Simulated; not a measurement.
## Single-point calculation of CaCo₂Si₂

System: CaCo₂Si₂ (5 atoms in the cell).
Method: DFT r2SCAN, scalar-relativistic, plane waves, PAW, no spin polarisation.

The structure derives from a Materials Project entry. Figures and captions count atoms from 1; the log counts them from 0 in places.

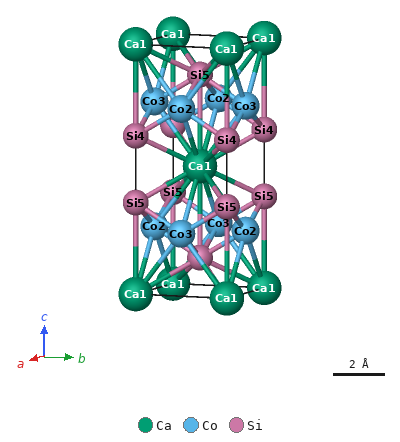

Fig. 1: The structure as given in the input (ball-and-stick view of the cell 2 times as large as that of the calculation, set on its symmetry axes, seen slightly off an axis; atoms are numbered from 1 in the order of the input). An atom can appear more than once, as a periodic image.

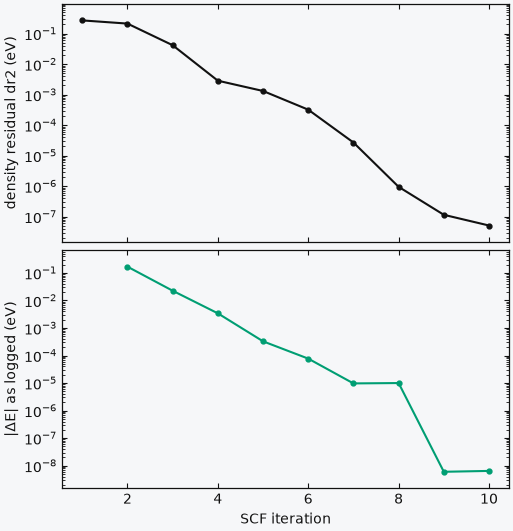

Fig. 2: Convergence of the self-consistent field: density residual dr2 and size of the energy change against the SCF iteration. The residual falls at every step.

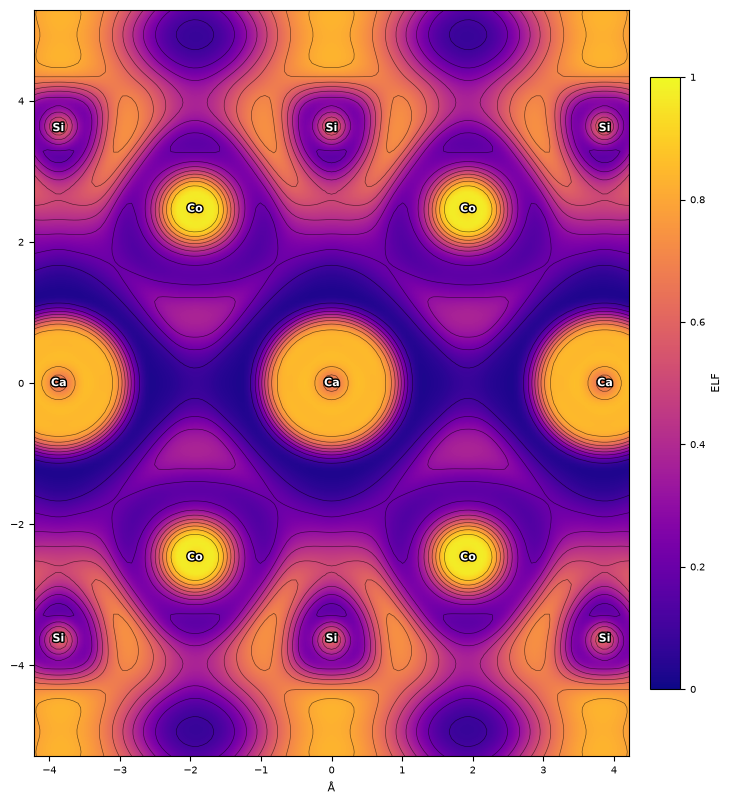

Fig. 3: ELF on the (010) plane of the conventional cell. Co–Si (2.25 Å): the ELF is about 0.45 at the midpoint. Ca–Co (3.14 Å): the ELF is about 0.15 at the midpoint (no shared electron pair). The strong features right at Ca and Co lie inside the PAW spheres (semicore, d or f shells) and say nothing about bonding. Core electrons are frozen (PAW), so the fields are smoothed inside the atomic spheres.

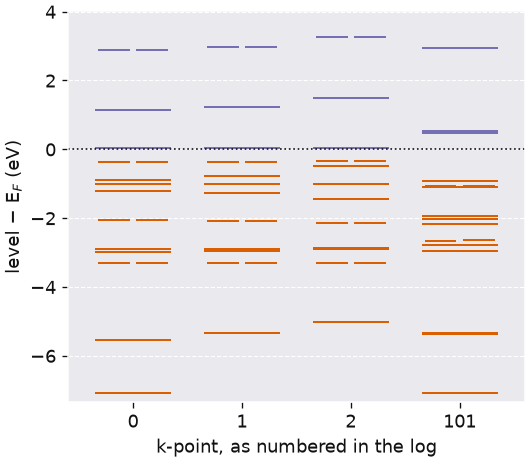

Fig. 4: Kohn–Sham levels near the Fermi level (dotted) at the few k-points that the log prints; levels within 0.02 eV of each other stand side by side. The system is metallic on the full mesh.

The input and output of the run follow.

## Input file
```yaml
crystal:
  lattice:
    - [0.0, -3.87006006, 0.0]
    - [3.87006006, 0.0, 0.0]
    - [-1.93503003, 1.93503003, 4.93824826]
  atoms:
    - { symbol: Ca, position: [0.0, 0.0, 0.0] }
    - { symbol: Co, position: [0.25, 0.75, 0.5] }
    - { symbol: Co, position: [0.75, 0.25, 0.5] }
    - { symbol: Si, position: [0.63375456, 0.63375456, 0.26750912] }
    - { symbol: Si, position: [0.36624544, 0.36624544, 0.73249088] }
basis:
  ecutwfc: 500
  fft_grid_basis: typed
kpoints:
  mp_grid: { grid: [10, 10, 10] }
hamiltonian:
  xc: r2scan
  pseudopotentials: { kind: paw }
scf:
  occupations: { method: gaussian, width: 0.05 }
output:
  forces: true
  stress: true
  eigenvalues: true
  bader: true
  write_density: true
  volumetric_format: npy
  elf: true
```

Command:
```bash
dft run input.yaml --threads 2 --pin off --max-ram 4096MiB --backend cpu --events-out ev --progress --plain --runs-dir out
```

## The program's output
```
Engine: dft, aarch64-unknown-linux-gnu
Pseudopotentials: kind: paw
Pseudopotential: Ca, paw, valence charge 10, recommended cutoff 500 eV (meta_gga), Ca.paw
Pseudopotential: Co, paw, valence charge 17, recommended cutoff 500 eV (meta_gga), Co.paw
Pseudopotential: Si, paw, valence charge 4, recommended cutoff 500 eV (meta_gga), Si.paw
Functional definition: r2SCAN
  parameter k0 = 0.174
  parameter k1 = 0.065
  parameter a1 = 4.9479
  exchange = r2scan_x(k0 = k0, k1 = k1, a1 = a1)
  correlation = r2scan_c
Crystal: 5 atoms, lattice volume = 73.962 Å³
Basis set: ecut = 500 eV, 1871 PW (Γ), exchange–correlation on 120×120×180 points (64 copies of the dense FFT grid, shifted against one another)
Bands: 32, of which v1, the nominal top of the filled ones, is band 26 counted from 1 (25 counted from 0)
Symmetry: 16 space group operations
Space group: I4/mmm (ITA 139), of the structure as read, at distance tolerance 4.2e-5 Å
k-points: 102 of 1000
Non-local potential: Ca, projectors of the file, l = 0: 3, l = 1: 2, l = 2: 2
Non-local potential: Co, projectors of the file, l = 0: 3, l = 1: 2, l = 2: 3, l = 3: 1
Non-local potential: Si, projectors of the file, l = 0: 2, l = 1: 2, l = 2: 2
PAW form: soft (Blöchl's): semilocal exchange-correlation on the pseudo side does not see the compensation charge
PAW frozen core: Ca, regenerated for the run's functional (the file was generated under x = pbe(κ = 0.804, μ = 0.2195149727645171), c = pbe(β = 0.06672455060314922))
PAW frozen core: Co, regenerated for the run's functional (the file was generated under x = pbe(κ = 0.804, μ = 0.2195149727645171), c = pbe(β = 0.06672455060314922))
PAW frozen core: Si, regenerated for the run's functional (the file was generated under x = pbe(κ = 0.804, μ = 0.2195149727645171), c = pbe(β = 0.06672455060314922))
PAW one-centre angular grid: Ca, 302 points (default); XC on 160 Gauss nodes
PAW one-centre angular grid: Co, 590 points (default); XC on 160 Gauss nodes
PAW one-centre angular grid: Si, 302 points (default); XC on 160 Gauss nodes
Initial density: superposition of atomic densities (neutral atoms: chi_scale 0, normalization atom), corrected by the library's trained network
Initial wavefunctions: pseudopotential atomic-orbital guess
Functional: x = r2scan, c = r2scan; τ floored in thin density (d = 2e-4 eV/Å³)
SCF iter   1: F=—  HF=-13365.512891 eV  |F-HF|=—  |Δ(HF+E_count)|=         —  Δρ=2.10e-2  dr2=2.72e-1  dr2_τ=9.68e-2  ethr=1.77e-3  ⟨swp⟩=7.7  Hψ=15513  notcnv=0
preconditioner: auto → Kerker (q_TF=auto, 2.573 Å⁻¹)  [metal: Δε(μ)=0.021 eV  Ē_g=9.513 eV  σ=0.050 eV  W_gap=0.24  n_scr=24 (ndim 8)  ℏωp=25.2 eV  f_vac=0.000  D(μ)=1.87/eV (n_scr^D=10)]
SCF iter   2: F=—  HF=-13365.682376 eV  |F-HF|=—  |Δ(HF+E_count)|=   1.69e-1  Δρ=2.19e-2  dr2=2.14e-1  dr2_τ=1.58e-3  ethr=5.22e-4  ⟨swp⟩=2.6  Hψ=5879  notcnv=0  defer=156
SCF iter   3: F=—  HF=-13365.659795 eV  |F-HF|=—  |Δ(HF+E_count)|=   2.26e-2  Δρ=7.60e-3  dr2=4.18e-2  dr2_τ=3.32e-4  ethr=4.12e-4  ⟨swp⟩=2.2  Hψ=4620  notcnv=0  defer=156
SCF iter   4: F=—  HF=-13365.656390 eV  |F-HF|=—  |Δ(HF+E_count)|=   3.41e-3  Δρ=2.01e-3  dr2=2.87e-3  dr2_τ=9.33e-5  ethr=8.03e-5  ⟨swp⟩=2.0  Hψ=3822  notcnv=0  defer=154
SCF iter   5: F=—  HF=-13365.656718 eV  |F-HF|=—  |Δ(HF+E_count)|=   3.28e-4  Δρ=1.59e-3  dr2=1.32e-3  dr2_τ=6.39e-5  ethr=5.52e-6  ⟨swp⟩=2.4  Hψ=5038  notcnv=0  defer=154
SCF iter   6: F=—  HF=-13365.656641 eV  |F-HF|=—  |Δ(HF+E_count)|=   7.72e-5  Δρ=7.24e-4  dr2=3.22e-4  dr2_τ=2.33e-6  ethr=2.54e-6  ⟨swp⟩=2.0  Hψ=4163  notcnv=0  defer=154
SCF iter   7: F=—  HF=-13365.656631 eV  |F-HF|=—  |Δ(HF+E_count)|=   9.71e-6  Δρ=1.97e-4  dr2=2.70e-5  dr2_τ=1.35e-6  ethr=6.20e-7  ⟨swp⟩=1.2  Hψ=3313  notcnv=0  defer=154
SCF iter   8: F=—  HF=-13365.656641 eV  |F-HF|=—  |Δ(HF+E_count)|=   1.00e-5  Δρ=2.93e-5  dr2=9.50e-7  dr2_τ=3.80e-8  ethr=5.18e-8  ⟨swp⟩=2.3  Hψ=4405  notcnv=0  defer=154
SCF iter   9: F=—  HF=-13365.656641 eV  |F-HF|=—  |Δ(HF+E_count)|=   5.98e-9  Δρ=1.32e-5  dr2=1.15e-7  dr2_τ=2.77e-9  ethr=1.83e-9  ⟨swp⟩=2.0  Hψ=4477  notcnv=0  defer=154
SCF iter  10: F=-13365.656641 eV  HF=-13365.656641 eV  |F-HF|=3.53e-8  |Δ(HF+E_count)|=   6.43e-9  Δρ=8.83e-6  dr2=5.12e-8  dr2_τ=4.80e-10  ethr=1.92e-10  ⟨swp⟩=9.8  Hψ=14619  notcnv=0
SCF 1 converged in 10 iterations: F = -13365.656641 eV  dr2 = 5.12e-8
  greatest PAW one-centre occupation: 1.002 electrons in one spin orbital (limit 2), on the Co atom at site 2 (counted from 0), in its partial waves of l = 1
SCF converged after 10 iterations
Free energy (F): -13365.656641 eV
Harris-Foulkes:  -13365.656641 eV  (|F-HF|=3.53e-8)
Internal energy: -13365.654348 eV  (E = F + TS)
E sigma→0 (E₀):  -13365.655495 eV
Entropy (-TS):   -0.002293 eV (-0.459 meV/atom)
Fermi energy:    12.181442 eV
--- Per-component energies (eV) ---
  E_band       = -791.355974
  E_kinetic    = 1281.910167
  E_local      = -8997.610337  (includes V_loc(G=0)·N_el)
  E_nonlocal   = 1026.139644
  E_hartree    = 3850.054560
  E_xc         = -559.861120
  E_vxc        = -760.881902  (∫ρ·V_xc dr)
  E_paw        = -4952.786721  (= ΣΔE_a)
  E_vpaw       = -1086.781134  (= ΣTr[D̂ρ^β])
  E_aug_tail   = 0.000072  (compensation charges beyond the density's cutoff)
  E_vtau       = 45.732576  (kinetic-family band-sum trace: ∫τ·v_τ [+ j·A + Jᵃ·Aᵃ] dr)
  E_ewald      = -5012.536670
  E_core_change = -0.963944  (= ΣΔE_core)
  E_smearing   = -0.002293  (= −TS)
  E_closure    = 0.000000  (closes the sum)
  Σ components = -13365.656641   (vs F -13365.656641, Δ=0.00e0)
--- Forces (eV/Å), atoms counted from 1 ---
  atom   1  Ca    -0.00000000     0.00000000     0.00000000
  atom   2  Co     0.00000000    -0.00000000     0.00000000
  atom   3  Co    -0.00000000    -0.00000000    -0.00000000
  atom   4  Si    -0.00000000     0.00000000    -0.01064470
  atom   5  Si     0.00000000     0.00000000     0.01064470
  max |Σ_I F_I| component: 5.20e-18 eV/Å
--- Stress (GPa, compression-positive) ---
       -0.343138       0.000000       0.000000
        0.000000      -0.343138       0.000000
        0.000000       0.000000      -0.059924
  P = ⅓ Tr σ = -0.2487 GPa (-2.487 kbar)
--- Band table (eV; the first three rows and the last of 102) ---
  k-point 0: bands = ["-86.1201", "-86.1094", "-48.0798", "-48.0798", "-48.0172", "-48.0172", "-47.8062", "-47.7927", "-29.6781", "-9.8729", "-9.8729", "-9.8382", "0.8537", "5.0944", "6.6367", "8.8649", "8.8649", "9.2016", "9.2713", "10.1354", "10.1354", "10.9772", "11.1708", "11.2993", "11.8065", "11.8065", "12.2068", "13.3143", "15.0713", "15.0713", "16.9818", "17.1178"]
  k-point 1: bands = ["-86.1201", "-86.1094", "-48.0798", "-48.0798", "-48.0172", "-48.0172", "-47.8062", "-47.7927", "-29.6781", "-9.8729", "-9.8729", "-9.8397", "0.9149", "4.8092", "6.8390", "8.8710", "8.8710", "9.2267", "9.2735", "10.1105", "10.1105", "10.9031", "11.1759", "11.3974", "11.8149", "11.8149", "12.2068", "13.4165", "15.1684", "15.1684", "16.9678", "17.1835"]
  k-point 2: bands = ["-86.1201", "-86.1094", "-48.0798", "-48.0798", "-48.0172", "-48.0172", "-47.8062", "-47.7927", "-29.6780", "-9.8729", "-9.8729", "-9.8435", "1.0954", "4.2292", "7.1528", "8.8882", "8.8882", "9.2795", "9.3119", "10.0448", "10.0448", "10.7392", "11.1812", "11.7032", "11.8390", "11.8390", "12.2068", "13.6590", "15.4391", "15.4391", "16.9313", "17.3077"]
  k-point 101: bands = ["-86.1147", "-86.1147", "-48.0875", "-48.0875", "-48.0112", "-48.0112", "-47.7991", "-47.7991", "-29.6649", "-9.9712", "-9.9701", "-9.8101", "3.3164", "5.0946", "6.8025", "6.8541", "9.2172", "9.3913", "9.5279", "9.5387", "9.9975", "10.1529", "10.2291", "11.0845", "11.1224", "11.1271", "11.2598", "12.6652", "12.7057", "15.1148", "17.7454", "18.1759"]
--- Bader charges: 5 sites ---
  site symbol  charge [e]  shift [e]
     0     Ca      1.3743     0.0000
     1     Co     -0.5950     0.0060
     2     Co     -0.5950     0.0060
     3     Si     -0.0922     0.0060
     4     Si     -0.0921     0.0060
  estimated error of the sums over rays = 5.8e-4 e
```

## Key numbers

```csv
quantity,value
outcome,converged
space group (tolerance 0.01 Å),I4/mmm (139)
electrons treated,52
free energy,−13365.6566 eV
Fermi energy,12.181 eV
gap on the k-point mesh,none (metallic)
pressure,−0.25 GPa
largest force (length of the vector),0.011 eV/Å
hardware,"2 threads of Arm Neoverse N1, 98 GiB of memory available, shared host"
wall time,81 s (CPU time 2.7 min)
peak memory,0.67 GiB
```

## Remarks

The run has no spin polarisation, so a magnetic state may lie lower.
